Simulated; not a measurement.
# CH2 (triplet): correlated methods under varied settings at distance C1–H2 = 0.880 Å

Aim: run CH2 (triplet) at one geometry under a spread of methods and options, and see what each costs and gives.

Program: an electronic-structure code, Gaussian basis. Level of theory: the settings change from run to run. These are calculated values, not measurements.

20 further runs of the same task are left out: 13 that didn't finish, 7 set aside as unsound or not needed.

## 1. The system

The geometry derives from a PBE0/def2-TZVP stationary point (not a proven minimum). One bond is set to the value named and the two fragments are kept rigid.

3 atoms, charge 0, spin multiplicity 3.

Atoms are counted from 1 here; the program's logs count them from 0.

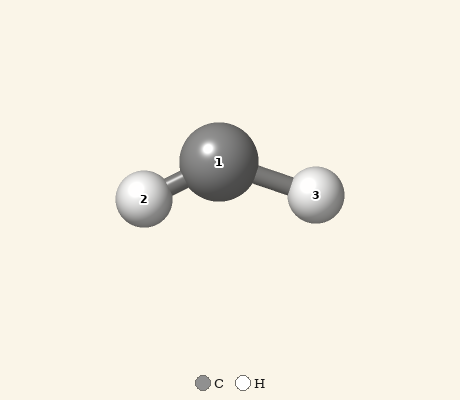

The structure; carbon grey, hydrogen white; atoms are numbered from 1 in the order of the file.

## 2. CASSCF(2,5)/cc-pVDZ

Input file in.yaml:

```yaml
crystal:
  periodic: [false, false, false]
  atoms:
    - {symbol: C, position_ang: [0.000000, -0.054075, -0.013199]}
    - {symbol: H, position_ang: [0.000000, 0.283970, -0.825680]}
    - {symbol: H, position_ang: [0.000000, 0.360393, 0.982962]}
basis:
  gaussian: {orbitals: cc-pVDZ}
magnetization: {spin_polarized: false, initial_magnetization: 2}
correlation: {active_space: {window: {electrons: 2, orbitals: 5}, states: [{multiplicity: 3, weights: [1, 0.5, 1]}]}}
scf: {lower_state_search: light}
output: {forces: true}
```

The run is started by

```sh
> dft run in.yaml --threads 1 --pin off --events-out ev --progress --plain --max-ram 2393MiB
```

Output:

```text
Functional definition: HF
  name "HF"
  cite "Fock, Z. Phys. 61, 126 (1930) doi:10.1007/BF01340294"
  parent pbe
  exchange = exact_x
  correlation = 0
408 factors; integrals over basis functions are off by at most 1.9e-7 eV
mean field evaluation 1: about -1057.3656 eV, gradient 1.0e1 eV
mean field evaluation 2: about -1057.3656 eV, gradient 1.0e1 eV
mean field evaluation 4: about -1057.9205 eV, gradient 5.7e-1 eV
mean field evaluation 8: about -1057.9246 eV, gradient 4.7e-4 eV
mean field -1057.92456273 eV, -38.8780105934 hartree, gradient 8.2e-7 eV, S^2 2.000000; 0 other end points of the search recorded, 0 dependent functions left out
reference -1057.92456273 eV, -38.8780105934 hartree; 5, 3 occupied and 19, 21 virtual orbitals, 408 factors
state -1057.76014748 eV, -38.8719684442 hartree
state -1049.85259699 eV, -38.5813713239 hartree
state -1048.57176228 eV, -38.5343015164 hartree
1 active orbitals were swapped for others, from the solution at -1052.33652653 eV, -38.6726540506 hartree to that at -1052.50328330 eV, -38.6787822490 hartree; typed "places" are swapped only where nearly empty or full, and so, without "given_window_search", are "orbital_numbers", "shells" and a window whose orbitals a file names under [Active]
the calculation of the forces begins
Total energy: -1052.50328330 eV, -38.6787822490 hartree
Atom 0 at     0.000000    -0.054075    -0.013199 Å, force     0.000000    -4.269298    11.451928 eV/Å
Atom 1 at     0.000000     0.283970    -0.825680 Å, force     0.000000     4.346219   -14.898822 eV/Å
Atom 2 at     0.000000     0.360393     0.982962 Å, force    -0.000000    -0.076920     3.446894 eV/Å
Dipole moment:    -0.000000    -0.133275    -0.364356 e Å
```

Run time: 0.36 s. Hardware: 1 thread of Arm Neoverse V1, shared host.

From the report: 25 determinants; active occupations (of the averaged states) 0.80, 0.60, 0.60, 0.00, 0.00.

## 3. CCSD on UHF/6-31++G**

Input file in.yaml:

```yaml
crystal:
  periodic: [false, false, false]
  atoms:
    - {symbol: C, position_ang: [0.000000, -0.054075, -0.013199]}
    - {symbol: H, position_ang: [0.000000, 0.283970, -0.825680]}
    - {symbol: H, position_ang: [0.000000, 0.360393, 0.982962]}
basis:
  gaussian: {orbitals: "6-31++G**"}
magnetization: {spin_polarized: true, initial_magnetization: 2}
correlation: {method: ccsd, electrons: valence}
output: {forces: true}
```

Launched as before.

Output (excerpt; [...] marks lines left out):

```text
Functional definition: HF
  name "HF"
  cite "Fock, Z. Phys. 61, 126 (1930) doi:10.1007/BF01340294"
  parent pbe
[...]
283 factors; integrals over basis functions are off by at most 6.7e-4 eV
[...]
mean field -1058.20973377 eV, -38.8884904359 hartree, gradient 1.4e-6 eV, S^2 2.013604; 0 other end points of the search recorded, 0 dependent functions left out
1 core orbitals not correlated: weight in the atoms' cores, before any rotation towards them, 1.000 or more for the frozen orbitals, at most 0.000 for the correlated occupied ones
reference -1058.20973377 eV, -38.8884904359 hartree; 4, 2 occupied and 26, 28 virtual orbitals, 283 factors
second order -2.56264792 eV of doubles, -0.00000000 eV of singles
cycle   1  -2.93113228 eV  change   -3.7e-1 eV  update   3.4e-2
[...]
cycle   9  -3.04834981 eV  change    6.8e-7 eV  update   4.6e-6
[...]
Total energy: -1061.25808358 eV, -39.0005152250 hartree
Atom 0 at     0.000000    -0.054075    -0.013199 Å, force    -0.000000    -5.157418    12.872255 eV/Å
Atom 1 at     0.000000     0.283970    -0.825680 Å, force    -0.000000     5.253123   -12.715274 eV/Å
Atom 2 at     0.000000     0.360393     0.982962 Å, force     0.000000    -0.095704    -0.156981 eV/Å
Dipole moment:    -0.000000     0.132557     0.004874 e Å
```

Run time: 0.66 s. Hardware: 1 thread of Arm Neoverse V1, shared host.

From the report: ⟨S²⟩ of the determinant 2.014 (pure triplet: 2.00); correlation -3.0483 eV; T1 0.009; largest double amplitude 0.03.

## 4. MRCISD+Q(relaxed)(4,6)/6-31++G**

Input file in.yaml:

```yaml
crystal:
  periodic: [false, false, false]
  atoms:
    - {symbol: C, position_ang: [0.000000, -0.054075, -0.013199]}
    - {symbol: H, position_ang: [0.000000, 0.283970, -0.825680]}
    - {symbol: H, position_ang: [0.000000, 0.360393, 0.982962]}
basis:
  gaussian: {orbitals: "6-31++G**", point_charges: [{charge: 0.50, position_ang: [3.168, -0.632, -0.833]}]}
magnetization: {spin_polarized: false, initial_magnetization: 2}
correlation: {method: fic_mrcisd_q_relaxed, electrons: valence, active_space: {window: {electrons: 4, orbitals: 6}}}
accuracy: high
scf: {lower_state_search: off}
```

Same command.

Output (excerpt; [...] marks lines left out):

```text
Functional definition: HF
  name "HF"
  cite "Fock, Z. Phys. 61, 126 (1930) doi:10.1007/BF01340294"
  parent pbe
[...]
566 factors; integrals over basis functions are off by at most 3.0e-9 eV
[...]
mean field -1058.14390437 eV, -38.8860712500 hartree, gradient 7.3e-8 eV, S^2 2.000000; 0 other end points of the search recorded, 0 dependent functions left out
reference -1058.14390437 eV, -38.8860712500 hartree; 5, 3 occupied and 26, 28 virtual orbitals, 566 factors
state -1058.93456565 eV, -38.9151275159 hartree
contracted CI cycle   1: correlation 0.00000000 eV, 0.0000000000 hartree, residual 1.51e1 eV
contracted CI cycle   2: correlation -2.31597368 eV, -0.0851104629 hartree, residual 2.49e0 eV
contracted CI cycle   3: correlation -2.38421405 eV, -0.0876182504 hartree, residual 7.42e-1 eV
contracted CI cycle   4: correlation -2.39051008 eV, -0.0878496252 hartree, residual 2.65e-1 eV
[...]
contracted CI cycle   8: correlation -2.39151731 eV, -0.0878866403 hartree, residual 4.93e-3 eV
contracted CI cycle   9: correlation -2.39151766 eV, -0.0878866531 hartree, residual 1.73e-3 eV
contracted CI cycle  10: correlation -2.39151770 eV, -0.0878866546 hartree, residual 5.52e-4 eV
contracted CI cycle  11: correlation -2.39151771 eV, -0.0878866547 hartree, residual 1.98e-4 eV
contracted CI cycle  12: correlation -2.39151771 eV, -0.0878866548 hartree, residual 7.68e-5 eV
contracted CI cycle  13: correlation -2.39151771 eV, -0.0878866548 hartree, residual 3.06e-5 eV
contracted CI cycle  14: correlation -2.39151771 eV, -0.0878866548 hartree, residual 1.11e-5 eV
contracted CI cycle  15: correlation -2.39151771 eV, -0.0878866548 hartree, residual 4.11e-6 eV
state -1058.93456565 eV, -38.9151275159 hartree; corrected -1061.39982995 eV, -39.0057243078 hartree
Total energy: -1061.39982995 eV, -39.0057243078 hartree
Checks for a lower state left out: stability, starts, cluster_reference, orbital_swaps, neighbouring_geometries, increment
```

It took 1 s on 1 thread of Arm Neoverse V1, shared host.

From the report: 225 determinants; active occupations 1.98, 1.00, 1.00, 0.02, 0.00, 0.00.

## 5. BCCD(T) on ROHF/pcseg-2

Input file in.yaml:

```yaml
crystal:
  periodic: [false, false, false]
  atoms:
    - {symbol: C, position_ang: [0.000000, -0.054075, -0.013199]}
    - {symbol: H, position_ang: [0.000000, 0.283970, -0.825680]}
    - {symbol: H, position_ang: [0.000000, 0.360393, 0.982962]}
basis:
  gaussian: {orbitals: pcseg-2}
magnetization: {spin_polarized: false, initial_magnetization: 2}
correlation: {method: bccd_t, electrons: outside_noble_gas}
```

Launched as before.

Output (excerpt; [...] marks lines left out):

```text
Functional definition: HF
  name "HF"
  cite "Fock, Z. Phys. 61, 126 (1930) doi:10.1007/BF01340294"
  parent pbe
[...]
327 factors; integrals over basis functions are off by at most 1.3e-3 eV
[...]
mean field -1058.34755085 eV, -38.8935551199 hartree, gradient 6.2e-6 eV, S^2 2.000000; 0 other end points of the search recorded, 0 dependent functions left out
1 core orbitals not correlated: weight in the atoms' cores, before any rotation towards them, 1.000 or more for the frozen orbitals, at most 0.000 for the correlated occupied ones
reference -1058.34755085 eV, -38.8935551199 hartree; 4, 2 occupied and 53, 55 virtual orbitals, 327 factors
second order -3.20082313 eV of doubles, -0.08113708 eV of singles
cycle   1  -3.67070745 eV  change   -3.9e-1 eV  update   3.5e-2
[...]
cycle   9  -3.77412286 eV  change   -1.7e-6 eV  update   5.1e-6
perturbative correction -0.08070989 eV, -0.0029660338 hartree
Total energy: -1062.20238360 eV, -39.0352176105 hartree
```

Wall time 1.3 s (1 thread of Arm Neoverse V1, shared host).

From the report: correlation -3.8548 eV; largest double amplitude 0.03.

## 6. BCCD on ROHF/cc-pVDZ

in.yaml: that of step 5 with these lines changed.

```diff
@@ -7,4 +7,5 @@
 basis:
-  gaussian: {orbitals: pcseg-2}
+  gaussian: {orbitals: cc-pVDZ}
 magnetization: {spin_polarized: false, initial_magnetization: 2}
-correlation: {method: bccd_t, electrons: outside_noble_gas}
+correlation: {method: bccd, electrons: outside_noble_gas}
+output: {forces: true}
```

The command is unchanged.

Output (excerpt; [...] marks lines left out):

```text
Functional definition: HF
  name "HF"
  cite "Fock, Z. Phys. 61, 126 (1930) doi:10.1007/BF01340294"
  parent pbe
[...]
217 factors; integrals over basis functions are off by at most 1.3e-3 eV
[...]
mean field -1057.92455288 eV, -38.8780102313 hartree, gradient 8.2e-7 eV, S^2 2.000000; 0 other end points of the search recorded, 0 dependent functions left out
1 core orbitals not correlated: weight in the atoms' cores, before any rotation towards them, 1.000 or more for the frozen orbitals, at most 0.000 for the correlated occupied ones
reference -1057.92455288 eV, -38.8780102313 hartree; 4, 2 occupied and 19, 21 virtual orbitals, 217 factors
second order -2.49782718 eV of doubles, -0.07873765 eV of singles
cycle   1  -2.99802297 eV  change   -4.2e-1 eV  update   3.6e-2
[...]
cycle   9  -3.10757726 eV  change   -4.7e-6 eV  update   3.4e-6
[...]
Total energy: -1061.03213014 eV, -38.9922115893 hartree
Atom 0 at     0.000000    -0.054075    -0.013199 Å, force    -0.000000    -5.803723    13.382828 eV/Å
Atom 1 at     0.000000     0.283970    -0.825680 Å, force    -0.000000     5.680388   -13.796999 eV/Å
Atom 2 at     0.000000     0.360393     0.982962 Å, force    -0.000000     0.123335     0.414171 eV/Å
Dipole moment:     0.000000     0.112597     0.007576 e Å
```

It took 0.57 s on 1 thread of Arm Neoverse V1, shared host.

From the report: correlation -3.1076 eV; largest double amplitude 0.03.

## 7. MP2 on ROHF/cc-pVDZ

in.yaml: that of step 6 with these lines changed.

```diff
@@ -7,5 +7,4 @@
 basis:
-  gaussian: {orbitals: cc-pVDZ}
+  gaussian: {orbitals: cc-pVDZ, point_charges: [{charge: -1.00, position_ang: [4.980, -0.326, -0.462]}]}
 magnetization: {spin_polarized: false, initial_magnetization: 2}
-correlation: {method: bccd, electrons: outside_noble_gas}
-output: {forces: true}
+correlation: {method: mp2, electrons: outside_noble_gas}
```

Same command.

Output:

```text
Functional definition: HF
  name "HF"
  cite "Fock, Z. Phys. 61, 126 (1930) doi:10.1007/BF01340294"
  parent pbe
  exchange = exact_x
  correlation = 0
217 factors; integrals over basis functions are off by at most 1.4e-3 eV
mean field evaluation 1: about -1057.3423 eV, gradient 1.0e1 eV
mean field evaluation 2: about -1057.3423 eV, gradient 1.0e1 eV
mean field evaluation 4: about -1057.9017 eV, gradient 5.7e-1 eV
mean field evaluation 8: about -1057.9058 eV, gradient 4.7e-4 eV
mean field -1057.90578872 eV, -38.8773206610 hartree, gradient 8.2e-7 eV, S^2 2.000000; 0 other end points of the search recorded, 0 dependent functions left out
mean field evaluation 16: about -1058.0494 eV, gradient 9.6e-2 eV
1 core orbitals not correlated: weight in the atoms' cores, before any rotation towards them, 1.000 or more for the frozen orbitals, at most 0.000 for the correlated occupied ones
reference -1057.90578872 eV, -38.8773206610 hartree; 4, 2 occupied and 19, 21 virtual orbitals, 217 factors
second order -2.49751232 eV of doubles, -0.07890602 eV of singles
Total energy: -1060.48220706 eV, -38.9720022887 hartree
```

It took 0.09 s on 1 thread of Arm Neoverse V1, shared host.

## 8. CCSD on ROHF/def2-TZVP

Input file in.yaml:

```yaml
crystal:
  periodic: [false, false, false]
  atoms:
    - {symbol: C, position_ang: [0.000000, -0.054075, -0.013199]}
    - {symbol: H, position_ang: [0.000000, 0.283970, -0.825680]}
    - {symbol: H, position_ang: [0.000000, 0.360393, 0.982962]}
basis:
  gaussian: {orbitals: def2-TZVP}
magnetization: {spin_polarized: false, initial_magnetization: 2}
correlation: {method: ccsd, electrons: valence}
scf: {lower_state_search: off}
```

Launched as before.

Output (excerpt; [...] marks lines left out):

```text
Functional definition: HF
  name "HF"
  cite "Fock, Z. Phys. 61, 126 (1930) doi:10.1007/BF01340294"
  parent pbe
[...]
295 factors; integrals over basis functions are off by at most 1.2e-3 eV
[...]
mean field -1058.38062654 eV, -38.8947706291 hartree, gradient 2.3e-6 eV, S^2 2.000000; 0 other end points of the search recorded, 0 dependent functions left out
1 core orbitals not correlated: weight in the atoms' cores, before any rotation towards them, 1.000 or more for the frozen orbitals, at most 0.000 for the correlated occupied ones
reference -1058.38062654 eV, -38.8947706291 hartree; 4, 2 occupied and 38, 40 virtual orbitals, 295 factors
second order -3.08164519 eV of doubles, -0.08146919 eV of singles
cycle   1  -3.56117251 eV  change   -4.0e-1 eV  update   3.6e-2
[...]
cycle   9  -3.68172527 eV  change   -1.1e-6 eV  update   4.5e-6
Total energy: -1062.06235181 eV, -39.0300715374 hartree
Checks for a lower state left out: stability, starts, cluster_reference, orbital_swaps, neighbouring_geometries, increment
```

It took 0.39 s on 1 thread of Arm Neoverse V1, shared host.

From the report: correlation -3.6817 eV; T1 0.020; largest double amplitude 0.04.

## 9. BCCD on ROHF/cc-pVTZ-DK

in.yaml: that of step 8 with these lines changed.

```diff
@@ -7,5 +7,4 @@
 basis:
-  gaussian: {orbitals: def2-TZVP}
+  gaussian: {orbitals: cc-pVTZ-DK}
 magnetization: {spin_polarized: false, initial_magnetization: 2}
-correlation: {method: ccsd, electrons: valence}
-scf: {lower_state_search: off}
+correlation: {method: bccd, electrons: outside_noble_gas}
```

The command is unchanged.

Output (excerpt; [...] marks lines left out):

```text
Functional definition: HF
  name "HF"
  cite "Fock, Z. Phys. 61, 126 (1930) doi:10.1007/BF01340294"
  parent pbe
[...]
320 factors; integrals over basis functions are off by at most 1.2e-3 eV
[...]
mean field -1058.77838263 eV, -38.9093878958 hartree, gradient 3.1e-6 eV, S^2 2.000000; 0 other end points of the search recorded, 0 dependent functions left out
1 core orbitals not correlated: weight in the atoms' cores, before any rotation towards them, 1.000 or more for the frozen orbitals, at most 0.000 for the correlated occupied ones
reference -1058.77838263 eV, -38.9093878958 hartree; 4, 2 occupied and 53, 55 virtual orbitals, 320 factors
second order -3.24661989 eV of doubles, -0.08207460 eV of singles
cycle   1  -3.72094526 eV  change   -3.9e-1 eV  update   3.6e-2
[...]
cycle   9  -3.82617269 eV  change   -2.1e-6 eV  update   5.4e-6
Total energy: -1062.60455532 eV, -39.0499971486 hartree
Relativity: scalar
```

Run time: 1.1 s. Hardware: 1 thread of Arm Neoverse V1, shared host.

From the report: correlation -3.8262 eV; largest double amplitude 0.03.

## 10. NEVPT4(SD)(2,7)/def2-mTZVP

in.yaml: that of step 9 with these lines changed.

```diff
@@ -7,4 +7,4 @@
 basis:
-  gaussian: {orbitals: cc-pVTZ-DK}
+  gaussian: {orbitals: def2-mTZVP}
 magnetization: {spin_polarized: false, initial_magnetization: 2}
-correlation: {method: bccd, electrons: outside_noble_gas}
+correlation: {method: fic_nevpt4_sd, electrons: outside_noble_gas, active_space: {window: {electrons: 2, orbitals: 7}}}
```

The command is unchanged.

Output:

```text
Functional definition: HF
  name "HF"
  cite "Fock, Z. Phys. 61, 126 (1930) doi:10.1007/BF01340294"
  parent pbe
  exchange = exact_x
  correlation = 0
247 factors; integrals over basis functions are off by at most 1.2e-3 eV
mean field evaluation 1: about -1057.5906 eV, gradient 1.2e1 eV
mean field evaluation 2: about -1057.5924 eV, gradient 1.2e1 eV
mean field evaluation 4: about -1058.2305 eV, gradient 8.2e-1 eV
mean field evaluation 8: about -1058.2362 eV, gradient 5.9e-4 eV
mean field -1058.23618977 eV, -38.8894626757 hartree, gradient 4.7e-6 eV, S^2 2.000000; 0 other end points of the search recorded, 0 dependent functions left out
reference -1058.23618977 eV, -38.8894626757 hartree; 5, 3 occupied and 20, 22 virtual orbitals, 247 factors
state -1058.40527577 eV, -38.8956764717 hartree
state -1058.40527577 eV, -38.8956764717 hartree; corrected -1061.16601728 eV, -38.9971318508 hartree
WARN: 1 active orbitals are nearly empty or full. The corrections depend on them more than the energy does, and are more stable in an active space without them
Total energy: -1061.16601728 eV, -38.9971318508 hartree
```

Wall time 0.99 s (1 thread of Arm Neoverse V1, shared host).

From the report: 24 determinants; active occupations 1.00, 1.00, 0.00, 0.00, 0.00, 0.00, 0.00. The report marks this result as in doubt.

## 11. The runs in one table

Where basis and cores are those of an earlier FCI/cc-pVDZ run (-1061.0847 eV), and the state is the same kind, the miss against it is given. † marks a result that the program doubts.

```
                                                   level         correlated  functions  energy (eV)  from FCI (meV)    time
            CASSCF(2,5)/cc-pVDZ (mean of several states)                            24   -1052.5033                  0.36 s
                                   CCSD on UHF/6-31++G**            valence         31   -1061.2581                  0.66 s
MRCISD+Q(relaxed)(4,6)/6-31++G** (beside a point charge)            valence         31   -1061.3998                     1 s
                                 BCCD(T) on ROHF/pcseg-2  outside noble gas         58   -1062.2024                   1.3 s
                                    BCCD on ROHF/cc-pVDZ  outside noble gas         24   -1061.0321            52.6  0.57 s
             MP2 on ROHF/cc-pVDZ (beside a point charge)  outside noble gas         24   -1060.4822                  0.09 s
                                  CCSD on ROHF/def2-TZVP            valence         43   -1062.0624                  0.39 s
                                 BCCD on ROHF/cc-pVTZ-DK  outside noble gas         58   -1062.6046                   1.1 s
                            NEVPT4(SD)(2,7)/def2-mTZVP †  outside noble gas         25   -1061.1660                  0.99 s
```

## 12. Results

| quantity | value |
| --- | --- |
| runs | 9 |
| quickest | MP2 on ROHF/cc-pVDZ (beside a point charge), 0.09 s |
| slowest | BCCD(T) on ROHF/pcseg-2, 1.3 s |

**Reading.** Total energies in different bases, with other cores or another treatment of relativity can't be set against each other. BCCD(T) on ROHF/pcseg-2 took 14 times as long as MP2 on ROHF/cc-pVDZ (beside a point charge); the jobs differ in more than the method.
